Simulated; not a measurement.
**C6H13NO: single points with varied inputs**

Aim: run C6H13NO under a spread of inputs, and see what each costs and gives.

The runs use an electronic-structure code, Gaussian basis; the settings change from run to run.

## Step 1: The geometry

The structure was relaxed beforehand with PBE0-D4 in a triple-zeta def2 set.

SMILES `CCCC(=O)N(C)C`, 21 atoms, charge 0, spin multiplicity 1.

Atoms are counted from 1 here; the program's logs count them from 0.

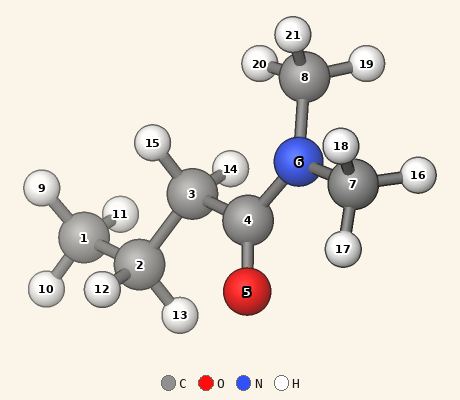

The geometry (carbon grey, oxygen red, nitrogen blue, hydrogen white); atoms are numbered from 1 in the order of the file.

## Step 2: CAM-B3LYP/cc-pVDZ

This run has a point charge of -1.00 e beside it.

File in.yaml:

```yaml
crystal:
  periodic: [false, false, false]
  atoms:
    - {symbol: C, position_ang: [1.611275, 0.114458, -2.874863]}
    - {symbol: C, position_ang: [0.567458, -0.556943, -2.000241]}
    - {symbol: C, position_ang: [0.431723, 0.123230, -0.651602]}
    - {symbol: C, position_ang: [-0.609373, -0.542770, 0.229612]}
    - {symbol: O, position_ang: [-1.236738, -1.510086, -0.163011]}
    - {symbol: N, position_ang: [-0.811363, -0.013349, 1.470318]}
    - {symbol: C, position_ang: [-1.778443, -0.622949, 2.348010]}
    - {symbol: C, position_ang: [-0.101830, 1.110018, 2.019358]}
    - {symbol: H, position_ang: [1.358578, 1.161646, -3.066557]}
    - {symbol: H, position_ang: [1.698114, -0.385722, -3.841785]}
    - {symbol: H, position_ang: [2.598833, 0.096400, -2.404108]}
    - {symbol: H, position_ang: [-0.404873, -0.558399, -2.498497]}
    - {symbol: H, position_ang: [0.818282, -1.609034, -1.845418]}
    - {symbol: H, position_ang: [1.398486, 0.122808, -0.134452]}
    - {symbol: H, position_ang: [0.166808, 1.178018, -0.791311]}
    - {symbol: H, position_ang: [-1.294514, -0.993364, 3.258528]}
    - {symbol: H, position_ang: [-2.247278, -1.453081, 1.825787]}
    - {symbol: H, position_ang: [-2.543896, 0.104048, 2.639707]}
    - {symbol: H, position_ang: [0.484448, 0.811235, 2.896729]}
    - {symbol: H, position_ang: [0.575076, 1.547411, 1.291857]}
    - {symbol: H, position_ang: [-0.805469, 1.887022, 2.338938]}
basis:
  gaussian: {orbitals: cc-pVDZ, point_charges: [{charge: -1.00, position_ang: [7.454, -0.393, 0.137]}]}
hamiltonian: {xc: {name: CAM-B3LYP}}
```

Run with:

```bash
$ dft run in.yaml --threads 2 --pin off --events-out ev --progress --plain --max-ram 22528MiB --backend cpu
```

The program printed:

```text
Functional definition: CAM-B3LYP
  name "CAM-B3LYP"
  cite "Yanai, Tew & Handy, Chem. Phys. Lett. 393, 51 (2004) doi:10.1016/j.cplett.2004.06.011"
  cite "Iikura, Tsuneda, Yanai & Hirao, J. Chem. Phys. 115, 3540 (2001) doi:10.1063/1.1383587"
  cite "Becke, Phys. Rev. A 38, 3098 (1988) doi:10.1103/PhysRevA.38.3098"
  cite "Lee, Yang & Parr, Phys. Rev. B 37, 785 (1988) doi:10.1103/PhysRevB.37.785"
  cite "Vosko, Wilk & Nusair, Can. J. Phys. 58, 1200 (1980) doi:10.1139/p80-159"
  parameter alpha = 0.19
  parameter beta = 0.46
  parameter omega = 0.33/bohr
  parameter ac = 0.81
  # Exact exchange under (alpha + beta erf(omega r))/r, Becke's under what is left of 1/r.
  exchange = (1 - alpha - beta)*b88_x + beta*b88_x_sr(omega) + alpha*exact_x + beta*exact_x_lr(omega)
  correlation = (1 - ac)*vwn5_c + ac*lyp_c
2167 factors; their error is unknown
609 factors; integrals over basis functions are off by at most 7.5e-6 eV
mean field evaluation 1: about -9958.1408 eV, gradient 6.3e1 eV
mean field evaluation 2: about -9957.7769 eV, gradient 6.9e1 eV
mean field evaluation 4: about -9966.8627 eV, gradient 3.1e0 eV
mean field evaluation 8: about -9966.8879 eV, gradient 7.3e-2 eV
mean field evaluation 16: about -9966.8451 eV, gradient 6.3e-5 eV
mean field -9966.84509616 eV, -366.2748015137 hartree, gradient 6.3e-5 eV, S^2 0.000000; 0 other end points of the search recorded, 0 dependent functions left out
reference -9966.84523838 eV, -366.2748067401 hartree; 32, 32 occupied and 145, 145 virtual orbitals, 2167 factors
Total energy: -9966.84523838 eV, -366.2748067401 hartree
```

Run time: 4.4 s. Hardware: 2 threads of AMD EPYC 7R13, shared host; peak memory 0.6 GiB.

## Step 3: revPBE/6-31G*

This run has unrestricted orbitals, atoms shaken by 0.03 Å, D3(BJ) with three-body dispersion, high accuracy.

File in.yaml:

```yaml
crystal:
  periodic: [false, false, false]
  atoms:
    - {symbol: C, position_ang: [1.608483, 0.173991, -2.820440]}
    - {symbol: C, position_ang: [0.535647, -0.568575, -2.033108]}
    - {symbol: C, position_ang: [0.448383, 0.187775, -0.667928]}
    - {symbol: C, position_ang: [-0.608075, -0.560246, 0.224171]}
    - {symbol: O, position_ang: [-1.238010, -1.503879, -0.157029]}
    - {symbol: N, position_ang: [-0.809249, 0.012150, 1.510983]}
    - {symbol: C, position_ang: [-1.797614, -0.597541, 2.385514]}
    - {symbol: C, position_ang: [-0.114279, 1.116385, 2.024426]}
    - {symbol: H, position_ang: [1.364756, 1.191752, -3.079414]}
    - {symbol: H, position_ang: [1.689179, -0.390603, -3.845170]}
    - {symbol: H, position_ang: [2.583042, 0.080504, -2.357450]}
    - {symbol: H, position_ang: [-0.419939, -0.574251, -2.488675]}
    - {symbol: H, position_ang: [0.807368, -1.621473, -1.925060]}
    - {symbol: H, position_ang: [1.396799, 0.052065, -0.133328]}
    - {symbol: H, position_ang: [0.164149, 1.191366, -0.805942]}
    - {symbol: H, position_ang: [-1.311963, -0.983321, 3.296791]}
    - {symbol: H, position_ang: [-2.288356, -1.469470, 1.806330]}
    - {symbol: H, position_ang: [-2.530630, 0.156385, 2.665752]}
    - {symbol: H, position_ang: [0.461783, 0.850207, 2.908005]}
    - {symbol: H, position_ang: [0.569393, 1.530125, 1.272135]}
    - {symbol: H, position_ang: [-0.803765, 1.931430, 2.360889]}
basis:
  gaussian: {orbitals: "6-31G*"}
magnetization: {spin_polarized: true, initial_magnetization: 0}
hamiltonian: {xc: {name: revPBE}, dispersion: d3bjatm}
accuracy: high
output: {forces: true}
```

Same command.

The program printed:

```text
Functional definition: revPBE
  name "revPBE"
  cite "Zhang & Yang, Phys. Rev. Lett. 80, 890 (1998) doi:10.1103/PhysRevLett.80.890"
  cite "Perdew, Burke & Ernzerhof, Phys. Rev. Lett. 77, 3865 (1996) doi:10.1103/PhysRevLett.77.3865"
  parameter kappa = 1.245
  parameter beta = 0.06672455060314922
  exchange = pbe_x(kappa = kappa, mu = beta*pi^2/3)
  correlation = pbe_c(beta = beta)
3641 factors; integrals over basis functions are off by at most 1.3e-8 eV
mean field evaluation 1: about -9953.1430 eV, gradient 5.7e1 eV
mean field evaluation 2: about -9933.9457 eV, gradient 8.7e1 eV
mean field evaluation 4: about -9967.7710 eV, gradient 7.2e0 eV
mean field evaluation 8: about -9967.9697 eV, gradient 2.4e-1 eV
mean field evaluation 16: about -9967.9700 eV, gradient 1.8e-5 eV
mean field -9967.96999056 eV, -366.3161406204 hartree, gradient 9.2e-8 eV, S^2 0.000000; 0 other end points of the search recorded, 0 dependent functions left out
the calculation of the forces begins
reference -9967.96999453 eV, -366.3161407662 hartree; 32, 32 occupied and 114, 114 virtual orbitals, 3641 factors
Total energy: -9969.18984376 eV, -366.3609693987 hartree
Atom 0 at     1.608483     0.173991    -2.820440 Å, force    -0.323383    -2.393713    -2.906787 eV/Å
Atom 1 at     0.535647    -0.568575    -2.033108 Å, force     1.420735     1.354515     1.450135 eV/Å
Atom 2 at     0.448383     0.187775    -0.667928 Å, force    -0.669211    -3.901880     0.379044 eV/Å
Atom 3 at    -0.608075    -0.560246     0.224171 Å, force     1.394800     3.494119     1.491594 eV/Å
Atom 4 at    -1.238010    -1.503879    -0.157029 Å, force    -1.458517    -2.505125    -0.975817 eV/Å
Atom 5 at    -0.809249     0.012150     1.510983 Å, force    -0.736198    -1.779588    -1.491761 eV/Å
Atom 6 at    -1.797614    -0.597541     2.385514 Å, force    -0.224533    -1.388345    -0.924489 eV/Å
Atom 7 at    -0.114279     1.116385     2.024426 Å, force     0.348112     1.594109     0.282203 eV/Å
Atom 8 at     1.364756     1.191752    -3.079414 Å, force    -0.140940     0.860249     0.123661 eV/Å
Atom 9 at     1.689179    -0.390603    -3.845170 Å, force     0.169104     0.952115     1.242927 eV/Å
Atom 10 at     2.583042     0.080504    -2.357450 Å, force     0.556975     0.213274     0.360893 eV/Å
Atom 11 at    -0.419939    -0.574251    -2.488675 Å, force    -1.348834     0.211167    -0.852489 eV/Å
Atom 12 at     0.807368    -1.621473    -1.925060 Å, force     0.159931    -0.217985     0.376221 eV/Å
Atom 13 at     1.396799     0.052065    -0.133328 Å, force     0.374770     0.545171    -0.062104 eV/Å
Atom 14 at     0.164149     1.191366    -0.805942 Å, force    -0.179976     1.782807    -0.198376 eV/Å
Atom 15 at    -1.311963    -0.983321     3.296791 Å, force    -0.016904    -0.108079     0.165350 eV/Å
Atom 16 at    -2.288356    -1.469470     1.806330 Å, force     0.610997     1.254017     0.853925 eV/Å
Atom 17 at    -2.530630     0.156385     2.665752 Å, force    -0.548161     0.245825     0.207047 eV/Å
Atom 18 at     0.461783     0.850207     2.908005 Å, force     0.528884    -0.194367     0.576103 eV/Å
Atom 19 at     0.569393     1.530125     1.272135 Å, force     0.015610     0.108504     0.134400 eV/Å
Atom 20 at    -0.803765     1.931430     2.360889 Å, force     0.066740    -0.126788    -0.231681 eV/Å
Dipole moment:     0.230805     0.453527     0.305287 e Å
```

It took 18 s on 2 threads of AMD EPYC 7R13, shared host; peak memory 0.79 GiB.

Largest force 4.047 eV/Å, dipole 2.85 D, ⟨S²⟩ 0.000.

## Step 4: r2SCAN0/6-31G

Set apart from the defaults: charge +1, multiplicity 2, atoms shaken by 0.03 Å.

File in.yaml:

```yaml
crystal:
  periodic: [false, false, false]
  atoms:
    - {symbol: C, position_ang: [1.624136, 0.143593, -2.903073]}
    - {symbol: C, position_ang: [0.574233, -0.559614, -1.972311]}
    - {symbol: C, position_ang: [0.394463, 0.143375, -0.624012]}
    - {symbol: C, position_ang: [-0.596413, -0.497159, 0.229670]}
    - {symbol: O, position_ang: [-1.237119, -1.545671, -0.203259]}
    - {symbol: N, position_ang: [-0.816231, 0.027773, 1.450655]}
    - {symbol: C, position_ang: [-1.741296, -0.641171, 2.387844]}
    - {symbol: C, position_ang: [-0.108514, 1.141757, 1.999263]}
    - {symbol: H, position_ang: [1.373247, 1.143547, -3.060398]}
    - {symbol: H, position_ang: [1.694920, -0.339082, -3.850818]}
    - {symbol: H, position_ang: [2.576536, 0.128907, -2.370743]}
    - {symbol: H, position_ang: [-0.404592, -0.574695, -2.563055]}
    - {symbol: H, position_ang: [0.863277, -1.614605, -1.831170]}
    - {symbol: H, position_ang: [1.407176, 0.133632, -0.163056]}
    - {symbol: H, position_ang: [0.122845, 1.161269, -0.748804]}
    - {symbol: H, position_ang: [-1.329740, -0.961507, 3.225963]}
    - {symbol: H, position_ang: [-2.254175, -1.464529, 1.802771]}
    - {symbol: H, position_ang: [-2.549973, 0.096823, 2.642358]}
    - {symbol: H, position_ang: [0.478052, 0.754828, 2.889152]}
    - {symbol: H, position_ang: [0.582077, 1.535954, 1.309049]}
    - {symbol: H, position_ang: [-0.850573, 1.890411, 2.327982]}
basis:
  gaussian: {orbitals: 6-31G}
total_charge: 1
magnetization: {spin_polarized: true, initial_magnetization: 1}
hamiltonian: {xc: {name: r2SCAN0}}
output: {forces: true}
```

Same command.

The program printed:

```text
Functional definition: r2SCAN0
  name "r2SCAN0"
  cite "Bursch, Neugebauer, Ehlert & Grimme, J. Chem. Phys. 156, 134105 (2022) doi:10.1063/5.0086040"
  cite "Furness, Kaplan, Ning, Perdew & Sun, J. Phys. Chem. Lett. 11, 8208 (2020) doi:10.1021/acs.jpclett.0c02405"
  cite "Furness, Kaplan, Ning, Perdew & Sun, J. Phys. Chem. Lett. 11, 9248 (2020) doi:10.1021/acs.jpclett.0c03077"
  parent r2scan
  parameter a = 0.25
  parameter k0 = 0.174
  parameter k1 = 0.065
  parameter a1 = 4.9479
  exchange = (1 - a)*r2scan_x(k0 = k0, k1 = k1, a1 = a1) + a*exact_x
  correlation = r2scan_c
1385 factors; integrals over basis functions are off by at most 1.9e-4 eV
mean field evaluation 1: about -9939.8314 eV, gradient 5.0e1 eV
mean field evaluation 2: about -9917.5243 eV, gradient 8.6e1 eV
mean field evaluation 4: about -9951.4869 eV, gradient 4.3e0 eV
mean field evaluation 8: about -9951.7921 eV, gradient 9.3e-1 eV
mean field evaluation 16: about -9952.3301 eV, gradient 3.8e-2 eV
mean field evaluation 32: about -9952.3303 eV, gradient 1.5e-4 eV
mean field -9952.33033924 eV, -365.7413940354 hartree, gradient 9.1e-7 eV, S^2 0.832766; 2 other end points of the search recorded, 0 dependent functions left out
the calculation of the forces begins
reference -9952.33034665 eV, -365.7413943076 hartree; 32, 31 occupied and 66, 67 virtual orbitals, 1385 factors
Total energy: -9952.33034665 eV, -365.7413943076 hartree
Atom 0 at     1.624136     0.143593    -2.903073 Å, force    -0.152930    -1.470634     2.381413 eV/Å
Atom 1 at     0.574233    -0.559614    -1.972311 Å, force    -0.956782     0.089720    -2.115578 eV/Å
Atom 2 at     0.394463     0.143375    -0.624012 Å, force     1.869247    -0.866379    -0.945833 eV/Å
Atom 3 at    -0.596413    -0.497159     0.229670 Å, force    -0.096108    -1.409978    -1.730196 eV/Å
Atom 4 at    -1.237119    -1.545671    -0.203259 Å, force     0.266821     1.179677     1.422002 eV/Å
Atom 5 at    -0.816231     0.027773     1.450655 Å, force    -1.234785    -1.398306     1.829470 eV/Å
Atom 6 at    -1.741296    -0.641171     2.387844 Å, force    -4.398402     1.260603    -5.363783 eV/Å
Atom 7 at    -0.108514     1.141757     1.999263 Å, force     0.311031    -0.220549     1.671466 eV/Å
Atom 8 at     1.373247     1.143547    -3.060398 Å, force    -0.564574     1.822323    -0.322378 eV/Å
Atom 9 at     1.694920    -0.339082    -3.850818 Å, force     0.144608    -0.534567    -0.535774 eV/Å
Atom 10 at     2.576536     0.128907    -2.370743 Å, force     0.279956    -0.066998    -0.387965 eV/Å
Atom 11 at    -0.404592    -0.574695    -2.563055 Å, force     1.051162    -0.084976     1.031936 eV/Å
Atom 12 at     0.863277    -1.614605    -1.831170 Å, force    -0.153339     0.405995     0.081343 eV/Å
Atom 13 at     1.407176     0.133632    -0.163056 Å, force    -0.547452     0.110275     0.123525 eV/Å
Atom 14 at     0.122845     1.161269    -0.748804 Å, force    -0.181256     1.268778    -0.389643 eV/Å
Atom 15 at    -1.329740    -0.961507     3.225963 Å, force     2.459368    -1.508585     3.832123 eV/Å
Atom 16 at    -2.254175    -1.464529     1.802771 Å, force     0.786139     0.868064     1.015580 eV/Å
Atom 17 at    -2.549973     0.096823     2.642358 Å, force     0.797729    -0.520718    -0.153563 eV/Å
Atom 18 at     0.478052     0.754828     2.889152 Å, force    -0.765111     0.632477    -0.757208 eV/Å
Atom 19 at     0.582077     1.535954     1.309049 Å, force     0.606259     0.686616    -0.686910 eV/Å
Atom 20 at    -0.850573     1.890411     2.327982 Å, force     0.478421    -0.242837    -0.000027 eV/Å
Dipole moment:    -0.176180     0.581105     1.289752 e Å
```

Run time: 24 s. Hardware: 2 threads of AMD EPYC 7R13, shared host; peak memory 0.52 GiB.

Largest force 7.050 eV/Å, ⟨S²⟩ 0.833.

## Step 5: revPBE0/ANO-RCC-VTZP

Set apart from the defaults: D4 dispersion.

File in.yaml:

```yaml
crystal:
  periodic: [false, false, false]
  atoms:
    - {symbol: C, position_ang: [1.611275, 0.114458, -2.874863]}
    - {symbol: C, position_ang: [0.567458, -0.556943, -2.000241]}
    - {symbol: C, position_ang: [0.431723, 0.123230, -0.651602]}
    - {symbol: C, position_ang: [-0.609373, -0.542770, 0.229612]}
    - {symbol: O, position_ang: [-1.236738, -1.510086, -0.163011]}
    - {symbol: N, position_ang: [-0.811363, -0.013349, 1.470318]}
    - {symbol: C, position_ang: [-1.778443, -0.622949, 2.348010]}
    - {symbol: C, position_ang: [-0.101830, 1.110018, 2.019358]}
    - {symbol: H, position_ang: [1.358578, 1.161646, -3.066557]}
    - {symbol: H, position_ang: [1.698114, -0.385722, -3.841785]}
    - {symbol: H, position_ang: [2.598833, 0.096400, -2.404108]}
    - {symbol: H, position_ang: [-0.404873, -0.558399, -2.498497]}
    - {symbol: H, position_ang: [0.818282, -1.609034, -1.845418]}
    - {symbol: H, position_ang: [1.398486, 0.122808, -0.134452]}
    - {symbol: H, position_ang: [0.166808, 1.178018, -0.791311]}
    - {symbol: H, position_ang: [-1.294514, -0.993364, 3.258528]}
    - {symbol: H, position_ang: [-2.247278, -1.453081, 1.825787]}
    - {symbol: H, position_ang: [-2.543896, 0.104048, 2.639707]}
    - {symbol: H, position_ang: [0.484448, 0.811235, 2.896729]}
    - {symbol: H, position_ang: [0.575076, 1.547411, 1.291857]}
    - {symbol: H, position_ang: [-0.805469, 1.887022, 2.338938]}
basis:
  gaussian: {orbitals: ANO-RCC-VTZP}
hamiltonian: {xc: {name: revPBE0}, dispersion: d4}
output: {forces: true}
```

Run with:

```bash
$ dft run in.yaml --threads 2 --pin off --events-out ev --progress --plain --max-ram 22528MiB --backend cuda --devices 0, --max-vram 18GiB
```

The program printed:

```text
Functional definition: revPBE0
  name "revPBE0"
  cite "Zhang & Yang, Phys. Rev. Lett. 80, 890 (1998) doi:10.1103/PhysRevLett.80.890"
  cite "Adamo & Barone, J. Chem. Phys. 110, 6158 (1999) doi:10.1063/1.478522"
  cite "Perdew, Burke & Ernzerhof, Phys. Rev. Lett. 77, 3865 (1996) doi:10.1103/PhysRevLett.77.3865"
  parameter a = 0.25
  parameter kappa = 1.245
  parameter beta = 0.06672455060314922
  exchange = (1 - a)*pbe_x(kappa = kappa, mu = beta*pi^2/3) + a*exact_x
  correlation = pbe_c(beta = beta)
2550 factors; their error is unknown
mean field evaluation 1: about -9962.2987 eV, gradient 8.0e1 eV
mean field evaluation 2: about -9956.7930 eV, gradient 9.5e1 eV
mean field evaluation 4: about -9976.1123 eV, gradient 6.6e0 eV
mean field evaluation 8: about -9976.2037 eV, gradient 2.0e-1 eV
mean field evaluation 16: about -9976.1690 eV, gradient 6.5e-4 eV
mean field -9976.16899723 eV, -366.6174485580 hartree, gradient 3.6e-5 eV, S^2 0.000000; 0 other end points of the search recorded, 0 dependent functions left out
the calculation of the forces begins
reference -9976.16907150 eV, -366.6174512875 hartree; 32, 32 occupied and 390, 390 virtual orbitals, 2550 factors
Total energy: -9977.20422659 eV, -366.6554925352 hartree
Relativity: scalar
Atom 0 at     1.611275     0.114458    -2.874863 Å, force     0.088578     0.058295    -0.072533 eV/Å
Atom 1 at     0.567458    -0.556943    -2.000241 Å, force    -0.090976    -0.126446    -0.033543 eV/Å
Atom 2 at     0.431723     0.123230    -0.651602 Å, force     0.074930     0.118549     0.049783 eV/Å
Atom 3 at    -0.609373    -0.542770     0.229612 Å, force     0.035227     0.040219     0.002485 eV/Å
Atom 4 at    -1.236738    -1.510086    -0.163011 Å, force    -0.081743    -0.129527    -0.057063 eV/Å
Atom 5 at    -0.811363    -0.013349     1.470318 Å, force     0.016476     0.005181    -0.031107 eV/Å
Atom 6 at    -1.778443    -0.622949     2.348010 Å, force    -0.110729    -0.080444     0.082081 eV/Å
Atom 7 at    -0.101830     1.110018     2.019358 Å, force     0.085626     0.127821     0.042374 eV/Å
Atom 8 at     1.358578     1.161646    -3.066557 Å, force     0.004127    -0.013030     0.002071 eV/Å
Atom 9 at     1.698114    -0.385722    -3.841785 Å, force    -0.000371     0.005759     0.009868 eV/Å
Atom 10 at     2.598833     0.096400    -2.404108 Å, force    -0.012087     0.000970    -0.006731 eV/Å
Atom 11 at    -0.404873    -0.558399    -2.498497 Å, force     0.026012     0.004480     0.005956 eV/Å
Atom 12 at     0.818282    -1.609034    -1.845418 Å, force     0.001054     0.026001    -0.007359 eV/Å
Atom 13 at     1.398486     0.122808    -0.134452 Å, force    -0.031856    -0.002806    -0.014833 eV/Å
Atom 14 at     0.166808     1.178018    -0.791311 Å, force     0.005680    -0.034278     0.005258 eV/Å
Atom 15 at    -1.294514    -0.993364     3.258528 Å, force    -0.007372     0.005880    -0.017774 eV/Å
Atom 16 at    -2.247278    -1.453081     1.825787 Å, force     0.004793     0.028466     0.039015 eV/Å
Atom 17 at    -2.543896     0.104048     2.639707 Å, force     0.013527    -0.013280    -0.007453 eV/Å
Atom 18 at     0.484448     0.811235     2.896729 Å, force    -0.010832     0.002091    -0.018665 eV/Å
Atom 19 at     0.575076     1.547411     1.291857 Å, force    -0.022877    -0.008344     0.037143 eV/Å
Atom 20 at    -0.805469     1.887022     2.338938 Å, force     0.012813    -0.015558    -0.008974 eV/Å
Dipole moment:     0.287173     0.559358     0.380766 e Å
```

Wall time 12 s (1 × H100 (card shared with other runs) with 2 threads of AMD EPYC 7R13, shared host); peak host memory 1.6 GiB.

Largest force 0.163 eV/Å, dipole 3.53 D.

[end of part 1 of 2]
